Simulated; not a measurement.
**WH+ (septet): from Hartree-Fock to the top rungs at distance W1–H2 = 2.835 Å, def2-TZVPP**

Aim: climb from Hartree-Fock through coupled cluster and multireference methods for WH+ (septet) at one geometry and basis, and see what each rung misses.

Computed with an electronic-structure code, Gaussian basis. Level: def2-TZVPP, core rule «outside noble gas», up to 4 orbitals frozen.

The runs, in order: UHF; CCSD(T) on ROHF; CCSD(T) on UHF; CCSDT(Q) on ROHF; CCSDT(Q) on UHF; CASSCF and MRCISD+Q, 6 electrons in 7 orbitals; CASSCF and NEVPT2, 6 electrons in 7 orbitals; Full CI in the symmetry of the determinant.

14 further runs of the same task are left out: 14 that didn't finish. Runs told in other sessions of the task aren't counted.

## 1. The geometry

The geometry derives from a PBE0/def2-TZVP stationary point (not a proven minimum). One bond is set to the value named and the two fragments are kept rigid. No spin-orbit coupling is included. Elements past krypton take def2 core potentials.

2 atoms, charge 1, spin multiplicity 7.

Atoms are counted from 1 here; the program's logs count them from 0.

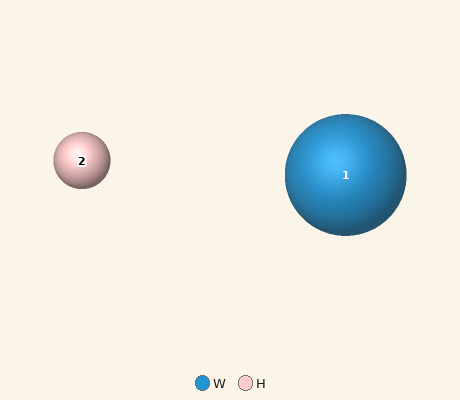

The structure; tungsten blue, hydrogen pink; atoms are numbered from 1 in the order of the file.

In the tables R marks a restricted open-shell determinant and U an unrestricted one; 'valence' is the active space of 6 electrons in 7 orbitals; energies count from the table's Hartree-Fock row.

## 2. UHF

in.yaml

```yaml
crystal:
  periodic: [false, false, false]
  atoms:
    - {symbol: W, position_ang: [0.000000, 0.000000, 0.000000]}
    - {symbol: H, position_ang: [0.000000, 0.000000, 2.835000]}
basis:
  gaussian: {orbitals: def2-TZVPP}
total_charge: 1
magnetization: {spin_polarized: true, initial_magnetization: 6}
hamiltonian: {xc: hf}
output: {orbitals: {seedname: orbitals}}
```

Started as:

```bash
> dft run in.yaml --threads 1 --pin off --events-out ev --progress --plain --max-ram 4096MiB --backend cpu
```

The program printed:

```text
Functional definition: HF
  name "HF"
  cite "Fock, Z. Phys. 61, 126 (1930) doi:10.1007/BF01340294"
  parent pbe
  exchange = exact_x
  correlation = 0
581 factors; their error is unknown
mean field evaluation 1: about -1809.3088 eV, gradient 1.7e1 eV
mean field evaluation 2: about -1811.6975 eV, gradient 7.8e0 eV
mean field evaluation 4: about -1812.3487 eV, gradient 7.5e-1 eV
mean field evaluation 8: about -1812.3586 eV, gradient 1.6e-1 eV
mean field evaluation 16: about -1812.4087 eV, gradient 1.8e-5 eV
mean field evaluation 32: about -1811.1673 eV, gradient 1.8e1 eV
mean field evaluation 64: about -1812.1872 eV, gradient 1.1e0 eV
mean field evaluation 96: about -1811.4166 eV, gradient 7.0e0 eV
mean field evaluation 128: about -1812.3611 eV, gradient 1.1e-1 eV
mean field -1812.40873628 eV, -66.6047925634 hartree, gradient 6.3e-6 eV, S^2 12.005119; 5 other end points of the search recorded, 0 dependent functions left out
reference -1812.40873628 eV, -66.6047925634 hartree; 10, 4 occupied and 60, 66 virtual orbitals, 581 factors
Total energy: -1812.40873628 eV, -66.6047925634 hartree
```

It took 1.1 s on 1 thread of AMD EPYC 7R13, shared host.

From the report: ⟨S²⟩ of the determinant 12.005 (pure septet: 12.00).

## 3. CCSD(T) on ROHF

Edit in.yaml of step 2 so:

```diff
@@ -8,4 +8,3 @@
 total_charge: 1
-magnetization: {spin_polarized: true, initial_magnetization: 6}
-hamiltonian: {xc: hf}
-output: {orbitals: {seedname: orbitals}}
+magnetization: {spin_polarized: false, initial_magnetization: 6}
+correlation: {method: ccsd_t, electrons: outside_noble_gas}
```

Same command.

The program printed:

```text
Functional definition: HF
  name "HF"
  cite "Fock, Z. Phys. 61, 126 (1930) doi:10.1007/BF01340294"
  parent pbe
  exchange = exact_x
  correlation = 0
432 factors; integrals over basis functions are off by at most 1.7e-3 eV
mean field evaluation 1: about -1808.4977 eV, gradient 2.0e1 eV
mean field evaluation 2: about -1808.5038 eV, gradient 2.0e1 eV
mean field evaluation 4: about -1812.1356 eV, gradient 2.9e0 eV
mean field evaluation 8: about -1812.2557 eV, gradient 2.5e-1 eV
mean field evaluation 16: about -1811.5378 eV, gradient 5.2e0 eV
mean field evaluation 32: about -1812.2572 eV, gradient 1.3e-1 eV
mean field evaluation 64: about -1812.0582 eV, gradient 7.4e-5 eV
mean field evaluation 96: about -1812.0500 eV, gradient 7.5e-1 eV
mean field evaluation 128: about -1812.2015 eV, gradient 2.6e-1 eV
mean field evaluation 160: about -1812.2554 eV, gradient 1.3e0 eV
mean field evaluation 192: about -1812.0582 eV, gradient 3.9e-3 eV
mean field evaluation 224: about -1812.0582 eV, gradient 4.0e-4 eV
mean field evaluation 256: about -1812.0582 eV, gradient 2.3e-3 eV
mean field evaluation 288: about -1812.2047 eV, gradient 5.8e-1 eV
mean field evaluation 320: about -1807.0514 eV, gradient 2.7e-1 eV
mean field evaluation 352: about -1806.8341 eV, gradient 1.3e-2 eV
mean field evaluation 384: about -1807.3212 eV, gradient 6.6e-1 eV
mean field evaluation 416: about -1807.2707 eV, gradient 1.0e0 eV
mean field evaluation 448: about -1806.6835 eV, gradient 9.7e-3 eV
mean field evaluation 480: about -1807.4463 eV, gradient 7.3e-1 eV
mean field evaluation 512: about -1807.4697 eV, gradient 2.7e-1 eV
mean field evaluation 544: about -1806.9815 eV, gradient 1.1e0 eV
mean field evaluation 576: about -1811.9804 eV, gradient 4.4e0 eV
mean field evaluation 608: about -1811.7750 eV, gradient 9.7e-1 eV
mean field evaluation 640: about -1812.0503 eV, gradient 1.2e-2 eV
mean field evaluation 672: about -1812.1280 eV, gradient 2.3e0 eV
mean field evaluation 704: about -1811.9931 eV, gradient 7.7e-1 eV
mean field evaluation 736: about -1812.0582 eV, gradient 5.7e-3 eV
mean field -1812.25968176 eV, -66.5993149110 hartree, gradient 7.3e-6 eV, S^2 12.000000; 19 other end points of the search recorded, 0 dependent functions left out
mean field evaluation 768: about -1812.4060 eV, gradient 8.6e-2 eV
mean field evaluation 800: about -1812.2060 eV, gradient 1.0e-4 eV
mean field evaluation 832: about -1812.1984 eV, gradient 1.3e-1 eV
mean field evaluation 864: about -1812.2056 eV, gradient 1.9e-2 eV
mean field evaluation 896: about -1812.2060 eV, gradient 1.8e-3 eV
determinant -1812.25968176 eV, -66.5993149110 hartree, with singles and doubles -1813.87273010 eV, -66.6585933441 hartree
determinant -1812.05818965 eV, -66.5919102125 hartree, with singles and doubles -1813.61259719 eV, -66.6490336359 hartree
determinant -1812.05026631 eV, -66.5916190351 hartree, with singles and doubles -1813.60293024 eV, -66.6486783822 hartree
determinant -1811.70674623 eV, -66.5789949050 hartree, with singles and doubles -1813.39264895 eV, -66.6409506871 hartree
determinant -1812.25968176 eV, -66.5993149110 hartree, with singles and doubles -1813.87636075 eV, -66.6587267682 hartree
determinant -1812.05818965 eV, -66.5919102125 hartree, with singles and doubles -1813.61061074 eV, -66.6489606352 hartree
determinant -1812.05026631 eV, -66.5916190351 hartree, with singles and doubles -1813.60056784 eV, -66.6485915655 hartree
determinant -1811.70674623 eV, -66.5789949050 hartree, with singles and doubles -1813.38492653 eV, -66.6406668937 hartree
4 core orbitals not correlated: weight in the atoms' cores, before any rotation towards them, 1.000 or more for the frozen orbitals, at most 0.000 for the correlated occupied ones
reference -1812.25968176 eV, -66.5993149110 hartree; 6, 0 occupied and 60, 66 virtual orbitals, 432 factors
second order -1.38910929 eV of doubles, -0.00000301 eV of singles
cycle   1  -1.61667929 eV  change   -3.0e-7 eV  update   2.2e-6
perturbative correction -0.02888627 eV, -0.0010615510 hartree
Total energy: -1813.90524733 eV, -66.6597883302 hartree
```

Wall time 11 s (1 thread of AMD EPYC 7R13, shared host); peak memory 0.26 GiB.

From the report: correlation -1.6456 eV; T1 0.045; largest double amplitude 0.03.

## 4. CCSD(T) on UHF

Edit in.yaml of step 3 so:

```diff
@@ -8,3 +8,3 @@
 total_charge: 1
-magnetization: {spin_polarized: false, initial_magnetization: 6}
+magnetization: {spin_polarized: true, initial_magnetization: 6}
 correlation: {method: ccsd_t, electrons: outside_noble_gas}
```

The command is unchanged.

The program printed:

```text
Functional definition: HF
  name "HF"
  cite "Fock, Z. Phys. 61, 126 (1930) doi:10.1007/BF01340294"
  parent pbe
  exchange = exact_x
  correlation = 0
432 factors; integrals over basis functions are off by at most 1.7e-3 eV
mean field evaluation 1: about -1809.3397 eV, gradient 1.7e1 eV
mean field evaluation 2: about -1809.3485 eV, gradient 1.7e1 eV
mean field evaluation 4: about -1812.2094 eV, gradient 2.7e0 eV
mean field evaluation 8: about -1812.4087 eV, gradient 1.2e-1 eV
mean field evaluation 16: about -1811.7897 eV, gradient 2.1e0 eV
mean field evaluation 32: about -1812.4080 eV, gradient 6.0e-2 eV
mean field evaluation 64: about -1811.2694 eV, gradient 7.8e0 eV
mean field evaluation 96: about -1812.1969 eV, gradient 8.2e-1 eV
mean field evaluation 128: about -1812.1860 eV, gradient 2.2e0 eV
mean field evaluation 160: about -1812.3281 eV, gradient 2.7e-1 eV
mean field evaluation 192: about -1812.2060 eV, gradient 4.8e-5 eV
mean field evaluation 224: about -1812.2060 eV, gradient 4.8e-5 eV
mean field evaluation 256: about -1811.8416 eV, gradient 3.8e-1 eV
mean field evaluation 288: about -1812.2060 eV, gradient 5.5e-3 eV
mean field evaluation 320: about -1812.0483 eV, gradient 5.1e-1 eV
mean field evaluation 352: about -1806.9887 eV, gradient 1.1e-1 eV
mean field evaluation 384: about -1807.1126 eV, gradient 1.7e0 eV
mean field evaluation 416: about -1807.2040 eV, gradient 1.4e-2 eV
mean field evaluation 448: about -1807.4839 eV, gradient 2.5e-1 eV
mean field evaluation 480: about -1806.8275 eV, gradient 1.4e-4 eV
mean field evaluation 512: about -1807.5833 eV, gradient 5.3e-4 eV
mean field evaluation 544: about -1807.6182 eV, gradient 2.3e-1 eV
mean field evaluation 576: about -1807.6206 eV, gradient 2.8e-2 eV
mean field evaluation 608: about -1812.0705 eV, gradient 3.5e0 eV
mean field evaluation 640: about -1811.9384 eV, gradient 5.9e-1 eV
mean field evaluation 672: about -1812.1983 eV, gradient 1.6e-2 eV
mean field evaluation 704: about -1812.1879 eV, gradient 2.3e0 eV
mean field evaluation 736: about -1812.3265 eV, gradient 2.3e-1 eV
mean field evaluation 768: about -1811.9905 eV, gradient 4.8e-1 eV
mean field -1812.40874539 eV, -66.6047928981 hartree, gradient 2.3e-6 eV, S^2 12.005119; 20 other end points of the search recorded, 0 dependent functions left out
determinant -1812.40874539 eV, -66.6047928981 hartree, with singles and doubles -1814.00517697 eV, -66.6634606768 hartree
determinant -1812.20595981 eV, -66.5973406655 hartree, with singles and doubles -1813.74877638 eV, -66.6540381289 hartree
determinant -1812.19830803 eV, -66.5970594680 hartree, with singles and doubles -1813.73930357 eV, -66.6536900095 hartree
determinant -1811.82712341 eV, -66.5834186847 hartree, with singles and doubles -1813.50468048 eV, -66.6450677700 hartree
determinant -1812.40874539 eV, -66.6047928981 hartree, with singles and doubles -1814.00778941 eV, -66.6635566823 hartree
determinant -1812.20595981 eV, -66.5973406655 hartree, with singles and doubles -1813.74690847 eV, -66.6539694846 hartree
determinant -1812.19830803 eV, -66.5970594680 hartree, with singles and doubles -1813.73712460 eV, -66.6536099339 hartree
determinant -1811.82712341 eV, -66.5834186847 hartree, with singles and doubles -1813.49634146 eV, -66.6447613168 hartree
4 core orbitals not correlated: weight in the atoms' cores, before any rotation towards them, 0.999 or more for the frozen orbitals, at most 0.000 for the correlated occupied ones
reference -1812.40874539 eV, -66.6047928981 hartree; 6, 0 occupied and 60, 66 virtual orbitals, 432 factors
second order -1.37630358 eV of doubles, -0.00000000 eV of singles
cycle   1  -1.59904424 eV  change   -2.1e-7 eV  update   2.4e-6
perturbative correction -0.02835205 eV, -0.0010419188 hartree
Total energy: -1814.03614168 eV, -66.6645986088 hartree
```

Wall time 10 s (1 thread of AMD EPYC 7R13, shared host); peak memory 0.26 GiB.

From the report: ⟨S²⟩ of the determinant 12.005 (pure septet: 12.00); correlation -1.6274 eV; T1 0.038; largest double amplitude 0.03.

## 5. CCSDT(Q) on ROHF

Edit in.yaml of step 4 so:

```diff
@@ -8,3 +8,3 @@
 total_charge: 1
-magnetization: {spin_polarized: true, initial_magnetization: 6}
-correlation: {method: ccsd_t, electrons: outside_noble_gas}
+magnetization: {spin_polarized: false, initial_magnetization: 6}
+correlation: {method: ccsdt_q, electrons: outside_noble_gas}
```

Started as:

```bash
> dft run in.yaml --threads 2 --pin off --events-out ev --progress --plain --max-ram 24576MiB --backend cuda --devices 0, --max-vram 18GiB
```

The program printed:

```text
Functional definition: HF
  name "HF"
  cite "Fock, Z. Phys. 61, 126 (1930) doi:10.1007/BF01340294"
  parent pbe
  exchange = exact_x
  correlation = 0
782 factors; integrals over basis functions are off by at most 1.9e-7 eV
mean field evaluation 1: about -1808.4977 eV, gradient 2.0e1 eV
mean field evaluation 2: about -1808.5038 eV, gradient 2.0e1 eV
mean field evaluation 4: about -1812.1357 eV, gradient 2.9e0 eV
mean field evaluation 8: about -1812.2557 eV, gradient 2.5e-1 eV
mean field evaluation 16: about -1811.5378 eV, gradient 5.2e0 eV
mean field evaluation 32: about -1812.2572 eV, gradient 1.3e-1 eV
mean field evaluation 64: about -1812.0582 eV, gradient 7.4e-5 eV
mean field evaluation 96: about -1812.0500 eV, gradient 7.5e-1 eV
mean field evaluation 128: about -1812.1137 eV, gradient 4.7e0 eV
mean field evaluation 160: about -1812.0502 eV, gradient 1.3e-1 eV
mean field evaluation 192: about -1812.0582 eV, gradient 2.2e-6 eV
mean field evaluation 224: about -1811.7253 eV, gradient 3.7e-1 eV
mean field evaluation 256: about -1812.0497 eV, gradient 3.5e-1 eV
mean field evaluation 288: about -1812.2597 eV, gradient 1.2e-2 eV
mean field evaluation 320: about -1807.0561 eV, gradient 9.0e-2 eV
mean field evaluation 352: about -1806.9467 eV, gradient 1.6e0 eV
mean field evaluation 384: about -1804.7977 eV, gradient 8.7e0 eV
mean field evaluation 416: about -1804.7299 eV, gradient 8.8e0 eV
mean field evaluation 448: about -1807.3632 eV, gradient 2.2e0 eV
mean field evaluation 480: about -1807.4541 eV, gradient 3.8e-2 eV
mean field evaluation 512: about -1807.4337 eV, gradient 7.7e-1 eV
mean field evaluation 544: about -1806.9368 eV, gradient 1.2e0 eV
mean field evaluation 576: about -1812.0503 eV, gradient 2.7e-3 eV
mean field evaluation 608: about -1811.7033 eV, gradient 1.4e0 eV
mean field evaluation 640: about -1812.0004 eV, gradient 4.6e-1 eV
mean field evaluation 672: about -1812.2497 eV, gradient 3.3e-1 eV
mean field evaluation 704: about -1812.0485 eV, gradient 2.3e0 eV
mean field evaluation 736: about -1811.7003 eV, gradient 8.8e-2 eV
mean field -1812.25971423 eV, -66.5993161041 hartree, gradient 7.3e-6 eV, S^2 12.000000; 19 other end points of the search recorded, 0 dependent functions left out
mean field evaluation 768: about -1812.3874 eV, gradient 2.0e0 eV
mean field evaluation 800: about -1812.4004 eV, gradient 1.5e0 eV
mean field evaluation 832: about -1812.4075 eV, gradient 1.1e-1 eV
mean field evaluation 864: about -1812.2060 eV, gradient 2.4e-2 eV
determinant -1812.25971423 eV, -66.5993161041 hartree, with singles and doubles -1813.87275416 eV, -66.6585942283 hartree
determinant -1812.05822142 eV, -66.5919113800 hartree, with singles and doubles -1813.61261768 eV, -66.6490343888 hartree
determinant -1812.05029569 eV, -66.5916201148 hartree, with singles and doubles -1813.60294950 eV, -66.6486790900 hartree
determinant -1811.70677837 eV, -66.5789960862 hartree, with singles and doubles -1813.39266851 eV, -66.6409514059 hartree
determinant -1812.25971423 eV, -66.5993161041 hartree, with singles and doubles -1813.87638489 eV, -66.6587276551 hartree
determinant -1812.05822142 eV, -66.5919113800 hartree, with singles and doubles -1813.61063225 eV, -66.6489614257 hartree
determinant -1812.05029569 eV, -66.5916201148 hartree, with singles and doubles -1813.60058842 eV, -66.6485923216 hartree
determinant -1811.70677837 eV, -66.5789960862 hartree, with singles and doubles -1813.38494678 eV, -66.6406676378 hartree
mean field evaluation 896: about -1812.2375 eV, gradient 1.0e0 eV
4 core orbitals not correlated: weight in the atoms' cores, before any rotation towards them, 1.000 or more for the frozen orbitals, at most 0.000 for the correlated occupied ones
reference -1812.25971423 eV, -66.5993161041 hartree; 6, 0 occupied and 60, 66 virtual orbitals, 782 factors
second order -1.38910071 eV of doubles, -0.00000301 eV of singles
cycle   1  -1.55987552 eV  change   -1.7e-1 eV  update   3.1e-2
cycle   2  -1.63988152 eV  change   -8.0e-2 eV  update   1.5e-2
cycle   3  -1.64041094 eV  change   -5.3e-4 eV  update   8.5e-3
cycle   4  -1.64023265 eV  change    1.8e-4 eV  update   7.1e-3
cycle   5  -1.64695213 eV  change   -6.7e-3 eV  update   6.3e-3
cycle   6  -1.65055591 eV  change   -3.6e-3 eV  update   3.9e-3
cycle   7  -1.65190877 eV  change   -1.4e-3 eV  update   1.4e-3
cycle   8  -1.65163053 eV  change    2.8e-4 eV  update   5.5e-4
cycle   9  -1.65187063 eV  change   -2.4e-4 eV  update   2.1e-4
cycle  10  -1.65182861 eV  change    4.2e-5 eV  update   8.5e-5
cycle  11  -1.65182420 eV  change    4.4e-6 eV  update   4.1e-5
cycle  12  -1.65181948 eV  change    4.7e-6 eV  update   1.7e-5
cycle  13  -1.65182391 eV  change   -4.4e-6 eV  update   6.8e-6
cycle  14  -1.65182390 eV  change    1.6e-8 eV  update   2.2e-6
cycle  15  -1.65182336 eV  change    5.4e-7 eV  update   8.7e-7
cycle  16  -1.65182380 eV  change   -4.4e-7 eV  update   4.4e-7
perturbative correction -0.00042914 eV, -0.0000157708 hartree
Total energy: -1813.91196717 eV, -66.6600352798 hartree
```

Wall time 21 s (1 × H100 (card shared with other runs) with 2 threads of AMD EPYC 7R13, shared host); peak host memory 0.82 GiB.

From the report: correlation -1.6523 eV; T1 0.048; largest double amplitude 0.03.

(Part 1 of 2 ends here.)
